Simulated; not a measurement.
# The self-interstitial Al_i (6-fold void) in SrAl2S4 (Cccm) at charge +2, part 2 of 2

Aim: the structure, spin and electronic states of Al_i (6-fold void) in SrAl2S4 (Cccm) with charge +2. The model is a cell of 56 host atoms with 1 Al put in.

Plane-wave PAW DFT, PBEsol; relaxation and single points of a defect supercell at fixed charge in a uniform background.

So far: Starting point; Relaxation, PBEsol.

## (2) Relaxation, PBEsol (continued)

Level of this step: plane-wave PAW DFT, PBEsol; relaxation of all atoms of a defect supercell at fixed charge in a uniform background.

The steps of the relaxation:

| step | energy less that of the first step (eV) | largest force component (eV/Å) |
| --- | --- | --- |
| 1 | 0.0000 | 1.9085 |
| 2 | -1.3050 | 0.8854 |
| 3 | -1.9961 | 0.5488 |
| 4 | -2.1652 | 0.3611 |
| 5 | -2.2770 | 0.1829 |
| 6 | -2.3004 | 0.1642 |
| 7 | -2.3523 | 0.0582 |
| 8 | -2.3481 | 0.0532 |
| 9 | -2.3545 | 0.0382 |
| 10 | -2.3556 | 0.0150 |

Relaxation step 8 was tried and not accepted.

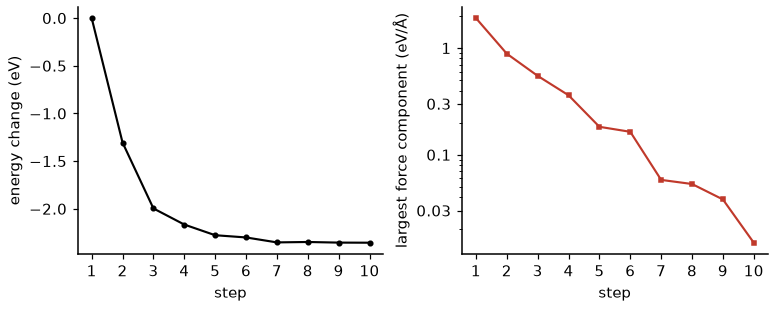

Energy and largest force along the relaxation.

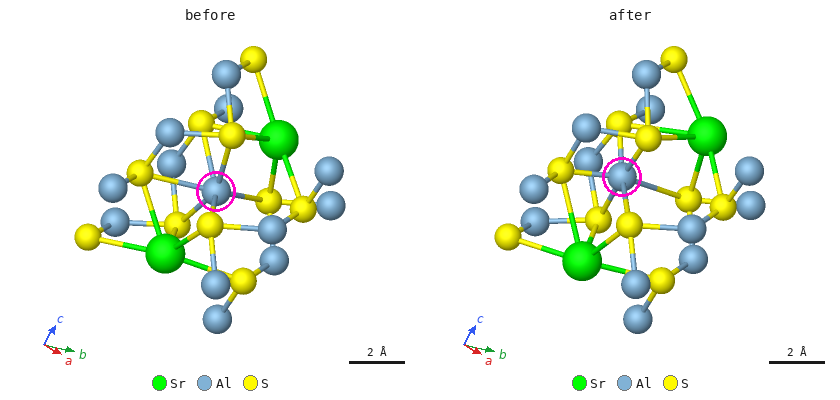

Before and after: the atoms that start within 5 Å of the centre. Al57, which moves most, is ringed if it is among them.

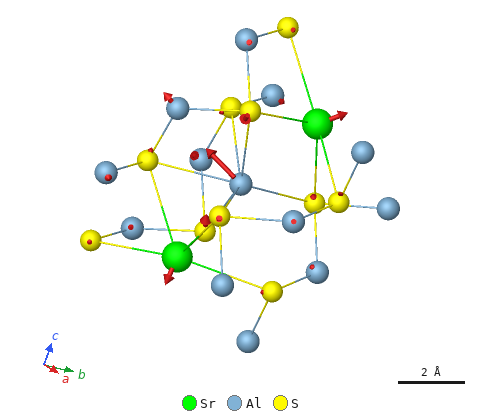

Displacements in the relaxation from the typed sites near the centre, exaggerated, the mean shift taken out; the longest in the cell stands for 0.73 Å.

The atoms that moved most (Å, from the sites as typed, ahead of the random displacement, the mean shift of all atoms taken out):

| atom | dx | dy | dz | length |
| --- | --- | --- | --- | --- |
| Al57 | 0.013 | 0.041 | -0.725 | 0.726 |
| Sr3 | 0.310 | -0.005 | 0.138 | 0.340 |
| Sr2 | -0.294 | -0.004 | 0.130 | 0.322 |
| S45 | -0.133 | -0.276 | -0.057 | 0.312 |
| S46 | 0.115 | 0.263 | -0.046 | 0.291 |
| Al9 | 0.000 | 0.139 | -0.179 | 0.226 |
| Al16 | -0.007 | -0.126 | -0.154 | 0.199 |
| S55 | 0.073 | 0.079 | -0.052 | 0.119 |

The largest force component ends at 0.0150 eV/Å, within the tolerance of 0.02 eV/Å. The energy fell by 2.36 eV, counted from the randomly displaced start.

Neighbours of Al57 at the end:

| atom | distance (Å) |
| --- | --- |
| S30 | 2.385 |
| S27 | 2.388 |
| S45 | 2.638 |
| S46 | 2.742 |
| Al9 | 3.116 |
| Al16 | 3.160 |
| S42 | 3.439 |
| Sr3 | 3.455 |
| Sr2 | 3.463 |
| S44 | 3.499 |

## (3) Single point

Defect states can disperse in a cell of this size, so the energy is taken again at a 2×2×2 shifted mesh, on the relaxed structure. This run also reports how far each state near the gap is spread, and the spin density at the nuclei.

The sampling is now a 2×2×2 shifted mesh.

Contents of qp2_M1.point/input.yaml:

```yaml
crystal:
  checkpoint: "../qp2_M1.relax.run"
  host: checkpoint
total_charge: 2
basis:
  ecutwfc: 420
  xc_grid: 2
hamiltonian:
  xc: pbesol
kpoints:
  mp_grid: { grid: [2, 2, 2], shift: [0.5, 0.5, 0.5] }
magnetization:
  spin_polarized: true
  initial_magnetization: 1
  spin_locking: { lock_magnetization: hard }
scf:
  occupations: { method: fermi_dirac, width: 0.01 }
  max_iter: 80
output:
  forces: true
  eigenvalues: true
  charged_corrections:
    epsilon: [5.15, 4.65, 4.64]
    static_epsilon: [9.32, 8.46, 7.92]
    defect_position: [0.110877, 0.110877, 0.889123]
  eigenstates: { localisation: true }
  populations: true
  efg: {}
checkpoint:
  read: "../qp2_M1.relax.run"
  write: "../qp2_M1.point.run"
  compress: false
  write_wavefunctions: false
  write_every: 100000
```

On the command line:

```console
$ dft run input.yaml --threads 4 --pin off --max-ram 7536MiB --backend cpu --events-out ev --progress --plain --runs-dir out
```

Numbers of over 12 decimals in the logs are rounded to 6 here.

The log of the run:

```text
[...]
crystal.checkpoint: the structure is that of <dir>, a `relax` run, at its step 10: its result, under pbesol at a charge of 2 e; 57 atoms read, 0 with a starting moment; crystal.structure_sha256 for this input is
Sr: output.efg is read without spin–orbit coupling, which moves field gradients at and beside such atoms by some per cent and up to a factor of two; PAW files take it under magnetization.noncollinear and magnetization.spin_orbit
[...]
Crystal: 57 atoms, lattice volume = 1277.713 Å³
Basis set: ecut = 420 eV, 24919 PW (Γ), exchange–correlation on 200×162×160 points (8 copies of the dense FFT grid, shifted against one another)
Bands: 218, of which v1, the nominal top of the filled ones, is band 161 counted from 1 (160 counted from 0)
Symmetry: 1 space group operations
[...]
k-points: 4 of 8 (time reversal used)
[...]
Stability of the state it starts from, as read at its close in the collinear treatment: not read negative (Ritz values of 1 − χ₀K, real part plus size of imaginary part, from 1.1 to 1.8, by its mixing steps under no symmetry); [...]
Starting moments: Σ|m| = 1 μB on 57 of 57 sites; this step starts from the density that it was given
[...]
iter 1 solved again at ethr=5.77e-7 eV; its pass at ethr=3.10e-3 eV (dr2=1.85e-3 eV) is discarded
[...]
SCF iter   6: F=-65265.199173 eV  HF=-65265.199173 eV  |F-HF|=2.85e-8  |Δ(HF+E_count)|=   2.54e-7  Δρ=4.10e-7 (↑4.10e-7 ↓4.10e-7)  dr2=2.14e-8  dr2_m=8.62e-11  M=1.000 μB ∫|m|=1.041 μB  ethr=3.12e-11  ⟨swp⟩=8.4  Hψ=7659  notcnv=0
SCF 1 converged in 6 iterations: F = -65265.199173 eV  dr2 = 2.14e-8
[...]
SCF converged after 6 iterations
[...]
Magnetization: 1.0000 μB (161.0000 up, 160.0000 down)
Absolute magnetization: 1.0411 μB (∫|ρ↑−ρ↓|, with the PAW one-centre terms)
[...]
Per-site moments (μB) at R_I (Å): [(0.000442196, 1.245607), (0.00459532, 1.213072), (0.00436036, 1.211327), [... 54 left out ...]
Free energy (F): -65265.199173 eV
[...]
Internal energy: -65265.199173 eV  (E = F + TS)
E sigma→0 (E₀):  -65265.199173 eV
Fermi energy:    6.034147 (↑ 6.880702, ↓ 5.510182) eV
[...]
--- Forces (eV/Å), atoms counted from 1 ---
  atom   1  Sr     0.00132012     0.00445701     0.01076666
  atom   2  Sr     0.00418945    -0.00338420     0.00081062
  atom   3  Sr    -0.00185268    -0.00525871     0.00040262
  [... 23 atoms left out ...]
  atom  27  S      0.04205656    -0.00227789    -0.00525195
  [... 2 atoms left out ...]
  atom  30  S     -0.02827438    -0.01449219    -0.00614134
  [... 3 atoms left out ...]
  atom  34  S      0.02796646    -0.00300472    -0.00440633
  [... 7 atoms left out ...]
  atom  42  S     -0.02319386     0.01384119     0.00669029
  [... 1 atom left out ...]
  atom  44  S     -0.02448983    -0.00638242     0.01045429
  atom  45  S      0.02934729     0.00696040    -0.00238394
  atom  46  S      0.01789604     0.00268130    -0.00405501
  [... 10 atoms left out ...]
  atom  57  Al    -0.00781916    -0.00106409     0.01602715
  max |Σ_I F_I| component: 7.06e-6 eV/Å
--- PAW observables at the nuclei: V_zz in 10²¹ V/m², potentials from the cell's mean, atoms counted from 1 ---
  [... 2 lines on atoms farther from the defect left out ...]
  atom   2  Sr V_zz =    +4.671944   η = 0.2234   by run symmetry: allowed
            electrostatic potential = -5506.488159 V   contact ρ = 400380.914516 e/Å³   contact ρ_s (e/Å³): all electrons -0.012034, valence -0.012345
  atom   3  Sr V_zz =    +4.866523   η = 0.1861   by run symmetry: allowed
[...]
atom  27  S  V_zz =    +5.178098   η = 0.8998   by run symmetry: allowed
[...]
atom  30  S  V_zz =    +5.107186   η = 0.9218   by run symmetry: allowed
[...]
atom  34  S  V_zz =    -4.734511   η = 0.7508   by run symmetry: allowed
[...]
atom  42  S  V_zz =    -4.629238   η = 0.4917   by run symmetry: allowed
[...]
atom  44  S  V_zz =    -4.626417   η = 0.5041   by run symmetry: allowed
[...]
atom  45  S  V_zz =    +4.490561   η = 0.9606   by run symmetry: allowed
[...]
atom  46  S  V_zz =    -4.162716   η = 0.9847   by run symmetry: allowed
[...]
atom  57  Al V_zz =    +1.219794   η = 0.6335   by run symmetry: allowed
[...]
F Makov-Payne    = n/a  (the rows are of the electrons' constant alone; dft place-levels tells what screens the charge)
[...]
--- Band table (eV; the first three rows and the last of 8) ---
[...]
[... further k-points left out ...]
--- Löwdin populations: 57 sites ---
  site symbol       q [e]    m [muB]
     0     Sr      8.3139     0.0017
     1     Sr      8.3122     0.0022
     2     Sr      8.3116     0.0022
  [... 23 atoms left out ...]
    26      S      6.4022     0.0351
  [... 2 atoms left out ...]
    29      S      6.4004     0.0353
  [... 3 atoms left out ...]
    33      S      6.5543     0.0029
  [... 7 atoms left out ...]
    41      S      6.5289     0.0167
  [... 1 atom left out ...]
    43      S      6.5296     0.0153
    44      S      6.4181     0.0524
    45      S      6.4327     0.0516
  [... 10 atoms left out ...]
    56     Al      2.7345     0.6361
  spilling = 0.012131 (of n_electrons = 321.000000)
```

It took 69 s on 4 threads of Intel Xeon 6975P-C (Granite Rapids), shared host; peak memory 5.4 GiB; 4.3 min of CPU time.

Reading the cycles: dr2 is the Hartree energy of the density residual (eV), the measure of convergence; HF is the Harris–Foulkes estimate of the energy, which meets the free energy F at convergence.

Under PBEsol at a 2×2×2 shifted mesh the largest force component on this structure is 0.04 eV/Å.

States next to the filling edge at the first k-point, on the run's own zero (eigenstates.tsv). The participation number counts the atoms that a state is spread over, of 57; bands count from 0.

| spin | band | energy (eV) | occupation | participation | largest share on | share |
| --- | --- | --- | --- | --- | --- | --- |
| down | 154 | 4.242 | 1.00 | 21.4 | S49 | 0.09 |
| down | 155 | 4.304 | 1.00 | 19.9 | S29 | 0.09 |
| down | 156 | 4.348 | 1.00 | 35.9 | S40 | 0.05 |
| down | 157 | 4.437 | 1.00 | 32.8 | S36 | 0.05 |
| down | 158 | 4.470 | 1.00 | 29.9 | S38 | 0.05 |
| down | 159 | 4.583 | 1.00 | 19.7 | S37 | 0.07 |
| down | 160 | 6.397 | 0.00 | 5.1 | Al57 | 0.42 |
| down | 161 | 8.219 | 0.00 | 16.5 | Al57 | 0.14 |
| down | 162 | 8.403 | 0.00 | 18.4 | Al57 | 0.17 |
| down | 163 | 8.592 | 0.00 | 39.8 | Al14 | 0.05 |
| down | 164 | 8.645 | 0.00 | 42.5 | Al9 | 0.05 |
| up | 155 | 4.298 | 1.00 | 19.8 | S29 | 0.09 |
| up | 156 | 4.341 | 1.00 | 35.6 | S40 | 0.05 |
| up | 157 | 4.429 | 1.00 | 32.8 | S36 | 0.05 |
| up | 158 | 4.463 | 1.00 | 29.9 | S49 | 0.05 |
| up | 159 | 4.578 | 1.00 | 19.7 | S37 | 0.07 |
| up | 160 | 5.634 | 1.00 | 5.1 | Al57 | 0.41 |
| up | 161 | 8.113 | 0.00 | 10.6 | Al57 | 0.26 |
| up | 162 | 8.156 | 0.00 | 14.8 | Al57 | 0.17 |
| up | 163 | 8.559 | 0.00 | 36.7 | Al57 | 0.06 |
| up | 164 | 8.617 | 0.00 | 41.8 | Sr7 | 0.05 |
| up | 165 | 8.649 | 0.00 | 44.6 | Al57 | 0.06 |

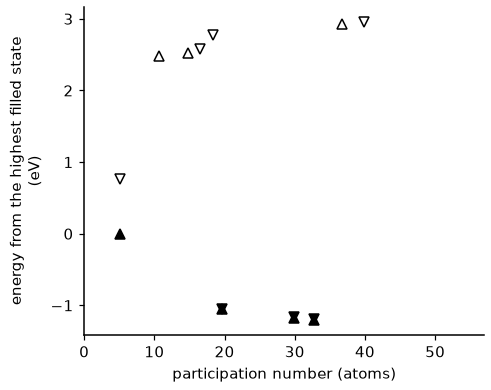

States next to the filling edge at the first k-point: energy against spread. Filled marks are occupied, open marks empty; triangles up and down are the spins.

Under PBEsol at the first k-point of a 2×2×2 shifted mesh, the highest filled state is spin up, spread over 5 of 57 atoms, and the lowest empty one, 0.76 eV above it, is spin down, spread over 5 of 57 atoms.

Löwdin populations of the atoms near the centre, and their excess over far atoms of the same element, which can also hold differences between inequivalent host sites (the log counts sites from 0):

| atom | distance from the centre (Å) | electrons | excess |
| --- | --- | --- | --- |
| Al57 | 0.72 | 2.734 | 0.294 |
| S45 | 2.76 | 6.418 | -0.135 |
| S46 | 2.77 | 6.433 | -0.120 |
| S27 | 2.92 | 6.402 | -0.151 |
| S30 | 2.93 | 6.400 | -0.153 |
| S42 | 3.12 | 6.529 | -0.024 |
| S44 | 3.15 | 6.530 | -0.023 |
| Sr2 | 3.28 | 8.312 | -0.001 |

The largest moments in the atoms' spheres: Al57 0.22, S45 0.04, S46 0.04, S30 0.03, S27 0.03, S42 0.01 μB.

Isotropic hyperfine couplings from the contact spin densities (Fermi contact term with core polarisation, no dipolar part), the largest:

| atom | isotope | distance from the centre (Å) | contact spin density (e/Å³) | A (MHz) |
| --- | --- | --- | --- | --- |
| Al57 | 27Al | 0.72 | 10.1 | 1750.1 |
| S45 | 33S | 2.76 | 0.595 | 30.3 |
| S46 | 33S | 2.77 | 0.569 | 28.9 |
| Al15 | 27Al | 4.59 | 0.114 | 19.6 |
| Al10 | 27Al | 4.58 | 0.110 | 19.1 |
| S30 | 33S | 2.93 | 0.212 | 10.8 |
| S27 | 33S | 2.92 | 0.207 | 10.5 |
| S42 | 33S | 3.12 | 0.166 | 8.5 |
| S44 | 33S | 3.15 | 0.150 | 7.6 |
| Al24 | 27Al | 4.94 | 0.0346 | 6.0 |

## (4) Outcome

```json
{
 "charge": "+2",
 "total moment": "1.00 μB, locked in the input",
 "energy gained in the first finished relaxation of this state as set up": "2.36 eV, from the start as set up",
 "largest displacement from the places given at the start": "0.73 Å",
 "neighbours of Al57": "S 2.39, S 2.39, S 2.64, S 2.74, Al 3.12, Al 3.16 Å",
 "highest filled state at the first k-point": "spin up, spread over 5 of 57 atoms",
 "lowest empty state at the first k-point": "0.76 eV above it, spin down, spread over 5 of 57 atoms",
 "largest contact hyperfine coupling": "1750 MHz (27Al, Al57)"
}
```

What this shows: At charge +2 the cell relaxes by 2.36 eV from its start (a figure that depends in part on that start) in its first finished relaxation; after the last one (PBEsol) atoms stand up to 0.73 Å from the places given at the start; at the first k-point the highest filled state is spread over 5 of 57 atoms and the lowest empty one lies 0.76 eV above it. The energy fell by 2.356 eV from the randomly displaced start; against the sites as typed, Al57 ends farthest off, by 0.73 Å, once the mean shift is taken out. Al57 ends 0.72 Å from where it was put, so the defect's name tells the start alone. Keep in mind: PBEsol makes the gap too small and tends to spread out bound carriers.

[Logs are printed without paths, hosts, clocks, repeated set-up lines and the standing remarks that a program may print on its own settings, such as how far it seeks lower states.]

[Hosts, paths, dates, database ids (printed as entryN), source tags and the programs' standing remarks are cut or masked in the printed files.]

[A defect's name tells the site on which it was built; relaxed atoms can leave that site.]

[For some hosts the program warned that the k-mesh of the response run may be too coarse for force constants and the static dielectric constant; such warnings are not shown here.]
